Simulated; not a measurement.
**BN (triplet): correlated methods under varied settings at distance B1–N2 = 4.475 Å**

What do other methods and options give for BN (triplet) at this geometry, and how long do they take?

Method: the settings change from run to run; program: unnamed code, Gaussian basis.

12 further runs of the same task are left out: 11 that didn't finish, 1 set aside as unsound or not needed.

### Step 1. The geometry

The geometry derives from a PBE0/def2-TZVP stationary point (not a proven minimum). One bond is set to the value named and the two fragments are kept rigid.

2 atoms, charge 0, spin multiplicity 3.

Atoms are counted from 1 here; the program's logs count them from 0.

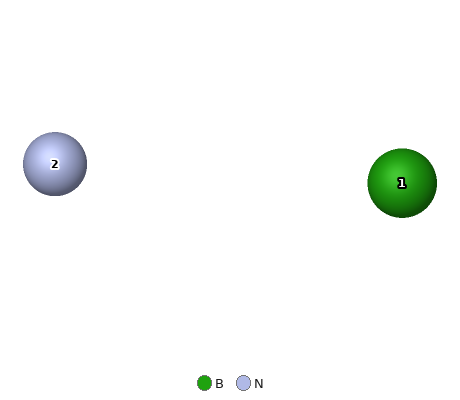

The structure; boron green, nitrogen light blue; atoms are numbered from 1 in the order of the file.

### Step 2. CISD/6-31G

Input file in.yaml:

```yaml
crystal:
  periodic: [false, false, false]
  atoms:
    - {symbol: B, position_ang: [0.000000, 0.000000, 0.000000]}
    - {symbol: N, position_ang: [0.000000, 0.000000, 4.475000]}
basis:
  gaussian: {orbitals: 6-31G}
magnetization: {spin_polarized: false, initial_magnetization: 2}
hamiltonian: {pseudopotentials: {relativity: scalar}}
correlation: {active_space: {ras: {orbitals: [5, 2, 11], electrons: 12, max_holes: 2, max_particles: 2}, fixed_orbitals: true}}
output: {forces: true}
```

Run with:

```bash
$ dft run in.yaml --threads 1 --pin off --events-out ev --progress --plain --max-ram 2393MiB
```

Standard output, cut to the lines that bear on the results:

```text
Functional definition: HF
  name "HF"
  cite "Fock, Z. Phys. 61, 126 (1930) doi:10.1007/BF01340294"
  parent pbe
[...]
258 factors; integrals over basis functions are off by at most 2.4e-4 eV
[...]
mean field -2144.15527928 eV, -78.7962531529 hartree, gradient 3.9e-10 eV, S^2 2.000000; 24 other end points of the search recorded, 0 dependent functions left out
reference -2144.15527928 eV, -78.7962531529 hartree; 7, 5 occupied and 11, 13 virtual orbitals, 258 factors
state -2148.44096776 eV, -78.9537492998 hartree
[...]
Total energy: -2148.44096776 eV, -78.9537492998 hartree
Relativity: scalar
Atom 0 at     0.000000     0.000000     0.000000 Å, force     0.000000     0.000000     0.012644 eV/Å
Atom 1 at     0.000000     0.000000     4.475000 Å, force    -0.000000    -0.000000    -0.012644 eV/Å
Dipole moment:    -0.000000    -0.000000    -0.005408 e Å
```

Run time: 1.4 s. Hardware: 1 thread of Arm Neoverse V2, shared host.

From the report: 6,596 determinants.

### Step 3. CASSCF(8,7)/STO-3G

Input file in.yaml:

```yaml
crystal:
  periodic: [false, false, false]
  atoms:
    - {symbol: B, position_ang: [0.000000, 0.000000, 0.000000]}
    - {symbol: N, position_ang: [0.000000, 0.000000, 4.475000]}
basis:
  gaussian: {orbitals: STO-3G}
magnetization: {spin_polarized: false, initial_magnetization: 2}
hamiltonian: {pseudopotentials: {relativity: none}}
correlation: {active_space: {window: {electrons: 8, orbitals: 7}}}
output: {forces: true}
```

Launched as before.

Standard output, cut to the lines that bear on the results:

```text
Functional definition: HF
  name "HF"
  cite "Fock, Z. Phys. 61, 126 (1930) doi:10.1007/BF01340294"
  parent pbe
[...]
116 factors; integrals over basis functions are off by at most 1.1e-5 eV
[...]
mean field -2114.42682810 eV, -77.7037527226 hartree, gradient 4.4e-6 eV, S^2 2.000000; 29 other end points of the search recorded, 0 dependent functions left out
reference -2114.42682810 eV, -77.7037527226 hartree; 7, 5 occupied and 3, 5 virtual orbitals, 116 factors
state -2119.49071289 eV, -77.8898470564 hartree
[...]
Total energy: -2119.49071289 eV, -77.8898470564 hartree
Atom 0 at     0.000000     0.000000     0.000000 Å, force    -0.000000     0.000000     0.001153 eV/Å
Atom 1 at     0.000000     0.000000     4.475000 Å, force     0.000000    -0.000000    -0.001153 eV/Å
Dipole moment:     0.000000     0.000000    -0.001038 e Å
```

It took 3.1 s on 1 thread of Arm Neoverse V2, shared host.

From the report: 1,225 determinants; active occupations 2.00, 1.93, 1.01, 1.00, 1.00, 0.99, 0.07.

### Step 4. MP2 on ROHF/6-31G

Input file in.yaml:

```yaml
crystal:
  periodic: [false, false, false]
  atoms:
    - {symbol: B, position_ang: [0.000000, 0.000000, 0.000000]}
    - {symbol: N, position_ang: [0.000000, 0.000000, 4.475000]}
basis:
  gaussian: {orbitals: 6-31G}
magnetization: {spin_polarized: false, initial_magnetization: 2}
correlation: {method: mp2, electrons: all}
scf: {lower_state_search: light}
```

Same command.

Standard output, cut to the lines that bear on the results:

```text
Functional definition: HF
  name "HF"
  cite "Fock, Z. Phys. 61, 126 (1930) doi:10.1007/BF01340294"
  parent pbe
[...]
258 factors; integrals over basis functions are off by at most 2.4e-4 eV
[...]
mean field -2143.22159382 eV, -78.7619408451 hartree, gradient 1.8e-9 eV, S^2 2.000000; 24 other end points of the search recorded, 0 dependent functions left out
[...]
unrestricted determinant -2147.10376598 eV, -78.9046080407 hartree, S^2 3.0044
reference -2143.22159382 eV, -78.7619408451 hartree; 7, 5 occupied and 11, 13 virtual orbitals, 258 factors
second order -1.84044667 eV of doubles, -0.00917276 eV of singles
WARN: the method's energy lies above the unrestricted determinant's, so it is not that of the lowest state
Total energy: -2145.07121325 eV, -78.8299131053 hartree
```

Wall time 0.51 s (1 thread of Arm Neoverse V2, shared host).

The report marks this result as in doubt.

### Step 5. NEVPT4(SD)(6,4)/6-31G

in.yaml: that of step 4 with these lines changed.

```diff
@@ -8,3 +8,3 @@
 magnetization: {spin_polarized: false, initial_magnetization: 2}
-correlation: {method: mp2, electrons: all}
-scf: {lower_state_search: light}
+correlation: {method: fic_nevpt4_sd, electrons: all, active_space: {window: {electrons: 6, orbitals: 4}}}
+accuracy: high
```

The command is unchanged.

Standard output, cut to the lines that bear on the results:

```text
Functional definition: HF
  name "HF"
  cite "Fock, Z. Phys. 61, 126 (1930) doi:10.1007/BF01340294"
  parent pbe
[...]
391 factors; integrals over basis functions are off by at most 3.2e-9 eV
[...]
mean field -2143.22160436 eV, -78.7619412323 hartree, gradient 6.6e-9 eV, S^2 2.000000; 24 other end points of the search recorded, 0 dependent functions left out
reference -2143.22160436 eV, -78.7619412323 hartree; 7, 5 occupied and 11, 13 virtual orbitals, 391 factors
state -2143.22160436 eV, -78.7619412323 hartree
state -2143.22160436 eV, -78.7619412323 hartree; corrected -2145.71701362 eV, -78.8536458313 hartree
state -2141.15560570 eV, -78.6860171822 hartree
state -2141.15560570 eV, -78.6860171822 hartree; corrected -2149.04406590 eV, -78.9759127474 hartree
state -2143.22160436 eV, -78.7619412323 hartree; corrected -2145.71701362 eV, -78.8536458313 hartree
state -2143.21642586 eV, -78.7617509260 hartree
state -2143.21642586 eV, -78.7617509260 hartree; corrected -2145.71140376 eV, -78.8534396728 hartree
state -2143.22160436 eV, -78.7619412323 hartree; corrected -2145.71701362 eV, -78.8536458313 hartree
WARN: 2 active orbitals are nearly empty or full. The corrections depend on them more than the energy does, and are more stable in an active space without them
Total energy: -2145.71701362 eV, -78.8536458313 hartree
```

It took 2.3 s on 1 thread of Arm Neoverse V2, shared host.

From the report: 4 determinants; active occupations 2.00, 2.00, 1.00, 1.00. The report marks this result as in doubt.

### Step 6. NEVPT4(SD)(4,7)/6-31G

Input file in.yaml:

```yaml
crystal:
  periodic: [false, false, false]
  atoms:
    - {symbol: B, position_ang: [0.000000, 0.000000, 0.000000]}
    - {symbol: N, position_ang: [0.000000, 0.000000, 4.475000]}
basis:
  gaussian: {orbitals: 6-31G}
magnetization: {spin_polarized: false, initial_magnetization: 2}
correlation: {method: fic_nevpt4_sd, electrons: all, active_space: {window: {electrons: 4, orbitals: 7}, states: [{multiplicity: 3, weights: [0.5, 0.5, 1]}, {multiplicity: 5, weights: [1]}]}}
```

Same command.

Standard output, cut to the lines that bear on the results:

```text
Functional definition: HF
  name "HF"
  cite "Fock, Z. Phys. 61, 126 (1930) doi:10.1007/BF01340294"
  parent pbe
[...]
381 factors; integrals over basis functions are off by at most 6.1e-8 eV
[...]
mean field -2143.22160434 eV, -78.7619412319 hartree, gradient 1.8e-6 eV, S^2 2.000000; 24 other end points of the search recorded, 0 dependent functions left out
reference -2143.22160434 eV, -78.7619412319 hartree; 7, 5 occupied and 11, 13 virtual orbitals, 381 factors
state -2147.02034190 eV, -78.9015422621 hartree
state -2147.01769048 eV, -78.9014448244 hartree
state -2147.01769000 eV, -78.9014448066 hartree
state -2147.02034190 eV, -78.9015422621 hartree; corrected -2149.00080203 eV, -78.9743228296 hartree
state -2147.01769048 eV, -78.9014448244 hartree; corrected -2148.99774724 eV, -78.9742105679 hartree
state -2147.01769000 eV, -78.9014448066 hartree; corrected -2148.99774675 eV, -78.9742105501 hartree
state -2147.01779734 eV, -78.9014487515 hartree
state -2147.01779734 eV, -78.9014487515 hartree; corrected -2148.99787255 eV, -78.9742151732 hartree
an earlier search ended where averaged states of different weights were degenerate, so these states were given the mean of their weights and the orbitals were optimised with it
WARN: 1 active orbitals are nearly empty or full. The corrections depend on them more than the energy does, and are more stable in an active space without them
Total energy: -2148.99829802 eV, -78.9742308089 hartree
```

Run time: 6.5 s. Hardware: 1 thread of Arm Neoverse V2, shared host.

From the report: 221 determinants; active occupations (of the averaged states) 1.00, 1.00, 1.00, 0.58, 0.25, 0.17, 0.00. The report marks this result as in doubt.

### Step 7. CCSD on UHF/STO-3G

Input file in.yaml:

```yaml
crystal:
  periodic: [false, false, false]
  atoms:
    - {symbol: B, position_ang: [0.000000, 0.000000, 0.000000]}
    - {symbol: N, position_ang: [0.000000, 0.000000, 4.475000]}
basis:
  gaussian: {orbitals: STO-3G, point_charges: [{charge: 1.00, position_ang: [4.222, -0.599, -0.294]}]}
magnetization: {spin_polarized: true, initial_magnetization: 2}
correlation: {method: ccsd, electrons: all, diis_vectors: 4}
```

Launched as before.

Standard output, cut to the lines that bear on the results:

```text
Functional definition: HF
  name "HF"
  cite "Fock, Z. Phys. 61, 126 (1930) doi:10.1007/BF01340294"
  parent pbe
[...]
116 factors; integrals over basis functions are off by at most 1.1e-5 eV
[...]
mean field -2118.98844898 eV, -77.8713891981 hartree, gradient 9.2e-7 eV, S^2 3.000000; 34 other end points of the search recorded, 0 dependent functions left out
determinant -2118.98844898 eV, -77.8713891981 hartree, with singles and doubles -2120.07369893 eV, -77.9112713981 hartree
determinant -2118.89129179 eV, -77.8678187373 hartree, with singles and doubles -2119.96372975 eV, -77.9072301051 hartree
determinant -2118.89092824 eV, -77.8678053770 hartree, with singles and doubles -2119.96331011 eV, -77.9072146838 hartree
determinant -2116.75036238 eV, -77.7891410327 hartree, with singles and doubles -2117.37613865 eV, -77.8121378862 hartree
[...]
determinant -2116.65273774 eV, -77.7855533932 hartree, with singles and doubles -2117.64056604 eV, -77.8218554135 hartree
determinant -2116.65272400 eV, -77.7855528882 hartree, with singles and doubles -2117.63942095 eV, -77.8218133324 hartree
determinant -2116.65265725 eV, -77.7855504351 hartree, with singles and doubles -2117.63938402 eV, -77.8218119751 hartree
determinant -2118.98844898 eV, -77.8713891981 hartree, with singles and doubles -2120.07690981 eV, -77.9113893958 hartree
determinant -2118.89129179 eV, -77.8678187373 hartree, with singles and doubles -2119.98094510 eV, -77.9078627576 hartree
determinant -2118.89092824 eV, -77.8678053770 hartree, with singles and doubles -2119.98058566 eV, -77.9078495486 hartree
reference -2118.98844898 eV, -77.8713891981 hartree; 7, 5 occupied and 3, 5 virtual orbitals, 116 factors
second order -0.51720093 eV of doubles, -0.00000000 eV of singles
cycle   1  -1.08846033 eV  change    5.0e-7 eV  update   2.0e-6
Total energy: -2120.07690931 eV, -77.9113893775 hartree
```

Wall time 0.57 s (1 thread of Arm Neoverse V2, shared host).

From the report: ⟨S²⟩ of the determinant 3.000 (pure triplet: 2.00); correlation -1.0885 eV; T1 0.001; largest double amplitude 0.18. The determinant is far from a pure spin state, so its energy mixes those of several spin states (harmless only where they are near-degenerate, as at dissociation).

### Step 8. BCCD(T) on UHF/6-31G

Input file in.yaml:

```yaml
crystal:
  periodic: [false, false, false]
  atoms:
    - {symbol: B, position_ang: [0.000000, 0.000000, 0.000000]}
    - {symbol: N, position_ang: [0.000000, 0.000000, 4.475000]}
basis:
  gaussian: {orbitals: 6-31G, fitting: {mean_field: def2-universal-jkfit}}
magnetization: {spin_polarized: true, initial_magnetization: 2}
correlation: {method: bccd_t, electrons: valence}
output: {forces: true}
```

The command is unchanged.

Standard output, cut to the lines that bear on the results:

```text
Functional definition: HF
  name "HF"
  cite "Fock, Z. Phys. 61, 126 (1930) doi:10.1007/BF01340294"
  parent pbe
[...]
152 factors; integrals over basis functions are off by at most 8.4e-4 eV
[...]
mean field -2147.10348226 eV, -78.9045976141 hartree, gradient 1.8e-6 eV, S^2 3.004397; 16 other end points of the search recorded, 0 dependent functions left out
determinant -2147.10348226 eV, -78.9045976141 hartree, with singles and doubles -2149.16658834 eV, -78.9804153639 hartree
determinant -2147.10176210 eV, -78.9045343992 hartree, with singles and doubles -2149.16378906 eV, -78.9803124926 hartree
determinant -2145.11046664 eV, -78.8313556409 hartree, with singles and doubles -2148.67000635 eV, -78.9621663125 hartree
determinant -2145.10858740 eV, -78.8312865800 hartree, with singles and doubles -2148.49565409 eV, -78.9557589851 hartree
[...]
determinant -2145.11046664 eV, -78.8313556409 hartree, with singles and doubles -2148.84975259 eV, -78.9687718650 hartree
2 core orbitals not correlated: weight in the atoms' cores, before any rotation towards them, 1.000 or more for the frozen orbitals, at most 0.000 for the correlated occupied ones
reference -2147.10348226 eV, -78.9045976141 hartree; 5, 3 occupied and 11, 13 virtual orbitals, 152 factors
second order -1.35303921 eV of doubles, -0.00000000 eV of singles
cycle   1  -2.06279055 eV  change    2.2e-4 eV  update   1.3e-3
[...]
cycle   9  -2.06251497 eV  change   1.2e-10 eV  update  9.1e-10
perturbative correction -0.01403211 eV, -0.0005156707 hartree
[...]
Total energy: -2149.18002935 eV, -78.9809093120 hartree
Atom 0 at     0.000000     0.000000     0.000000 Å, force    -0.000000    -0.000000     0.012845 eV/Å
Atom 1 at     0.000000     0.000000     4.475000 Å, force     0.000000     0.000000    -0.012845 eV/Å
Dipole moment:    -0.000000    -0.000000    -0.005683 e Å
```

It took 1.4 s on 1 thread of Arm Neoverse V2, shared host.

From the report: ⟨S²⟩ of the determinant 3.004 (pure triplet: 2.00); correlation -2.0765 eV; largest double amplitude 0.14. The determinant is far from a pure spin state, so its energy mixes those of several spin states (harmless only where they are near-degenerate, as at dissociation).

### Step 9. CCSDT(Q)/B on UHF/6-31G

Input file in.yaml:

```yaml
crystal:
  periodic: [false, false, false]
  atoms:
    - {symbol: B, position_ang: [0.000000, 0.000000, 0.000000]}
    - {symbol: N, position_ang: [0.000000, 0.000000, 4.475000]}
basis:
  gaussian: {orbitals: 6-31G}
magnetization: {spin_polarized: true, initial_magnetization: 2}
correlation: {method: ccsdt_q_b, electrons: outside_noble_gas}
scf: {lower_state_search: off}
```

The command is unchanged.

Standard output, cut to the lines that bear on the results:

```text
Functional definition: HF
  name "HF"
  cite "Fock, Z. Phys. 61, 126 (1930) doi:10.1007/BF01340294"
  parent pbe
[...]
381 factors; integrals over basis functions are off by at most 6.1e-8 eV
[...]
mean field -2147.10377654 eV, -78.9046084288 hartree, gradient 2.7e-6 eV, S^2 3.004398; 0 other end points of the search recorded, 0 dependent functions left out
2 core orbitals not correlated: weight in the atoms' cores, before any rotation towards them, 1.000 or more for the frozen orbitals, at most 0.000 for the correlated occupied ones
reference -2147.10377654 eV, -78.9046084288 hartree; 5, 3 occupied and 11, 13 virtual orbitals, 381 factors
second order -1.35298352 eV of doubles, -0.00000000 eV of singles
cycle   1  -1.76425699 eV  change   -4.1e-1 eV  update   6.5e-2
[...]
cycle  43  -2.08252366 eV  change   -1.0e-8 eV  update   9.1e-7
perturbative correction -0.00025034 eV, -0.0000091998 hartree
Total energy: -2149.18655055 eV, -78.9811489616 hartree
Checks for a lower state left out: stability, starts, cluster_reference, orbital_swaps, neighbouring_geometries, increment
```

Run time: 4.3 s. Hardware: 1 thread of Arm Neoverse V2, shared host.

From the report: ⟨S²⟩ of the determinant 3.004 (pure triplet: 2.00); correlation -2.0828 eV; T1 0.005; largest double amplitude 0.15. The determinant is far from a pure spin state, so its energy mixes those of several spin states (harmless only where they are near-degenerate, as at dissociation).

### Step 10. NEVPT2(4,8)/6-31G

Input file in.yaml:

```yaml
crystal:
  periodic: [false, false, false]
  atoms:
    - {symbol: B, position_ang: [0.000000, 0.000000, 0.000000]}
    - {symbol: N, position_ang: [0.000000, 0.000000, 4.475000]}
basis:
  gaussian: {orbitals: 6-31G}
magnetization: {spin_polarized: false, initial_magnetization: 2}
correlation: {method: sc_nevpt2, electrons: outside_noble_gas, active_space: {window: {electrons: 4, orbitals: 8}}}
```

Launched as before.

Standard output, cut to the lines that bear on the results:

```text
Functional definition: HF
  name "HF"
  cite "Fock, Z. Phys. 61, 126 (1930) doi:10.1007/BF01340294"
  parent pbe
[...]
258 factors; integrals over basis functions are off by at most 2.4e-4 eV
[...]
mean field -2143.22159382 eV, -78.7619408451 hartree, gradient 2.2e-6 eV, S^2 2.000000; 24 other end points of the search recorded, 0 dependent functions left out
reference -2143.22159382 eV, -78.7619408451 hartree; 7, 5 occupied and 11, 13 virtual orbitals, 258 factors
state -2147.31318207 eV, -78.9123039398 hartree
state -2147.31318207 eV, -78.9123039398 hartree; corrected -2148.49207775 eV, -78.9556275569 hartree
WARN: 1 active orbitals are nearly empty or full. The corrections depend on them more than the energy does, and are more stable in an active space without them
Total energy: -2148.49207775 eV, -78.9556275569 hartree
```

Run time: 7.5 s. Hardware: 1 thread of Arm Neoverse V2, shared host.

From the report: 192 determinants; active occupations 1.04, 1.00, 1.00, 0.96, 0.00, 0.00, 0.00, 0.00. The report marks this result as in doubt.

### Step 11. All runs side by side

Where basis and cores are those of an earlier FCI/6-31G run (-2149.1855 eV), and the state is the same kind, the miss against it is given. † marks a result that the program doubts.

```csv
level,correlated,functions,energy (eV),from FCI (meV),time
CISD/6-31G (relativity set),all,18,-2148.4410,,1.4 s
"CASSCF(8,7)/STO-3G",,10,-2119.4907,,3.1 s
MP2 on ROHF/6-31G †,all,18,-2145.0712,,0.51 s
"NEVPT4(SD)(6,4)/6-31G †",all,18,-2145.7170,,2.3 s
"NEVPT4(SD)(4,7)/6-31G (mean of several states) †",all,18,-2148.9983,,6.5 s
CCSD on UHF/STO-3G (beside a point charge),all,10,-2120.0769,,0.57 s
BCCD(T) on UHF/6-31G,valence,18,-2149.1800,5.5,1.4 s
CCSDT(Q)/B on UHF/6-31G,outside noble gas,18,-2149.1866,-1.0,4.3 s
"NEVPT2(4,8)/6-31G †",outside noble gas,18,-2148.4921,693.4,7.5 s
```

### Step 12. What came out

```
quantity                        value
    runs                            9
quickest  MP2 on ROHF/6-31G †, 0.51 s
 slowest   NEVPT2(4,8)/6-31G †, 7.5 s
```

What this shows: Total energies in different bases, with other cores or another treatment of relativity can't be set against each other. NEVPT2(4,8)/6-31G † took 15 times as long as MP2 on ROHF/6-31G †; the jobs differ in more than the method. Among the correlated runs with a miss given, it spans -1 to +693 meV.
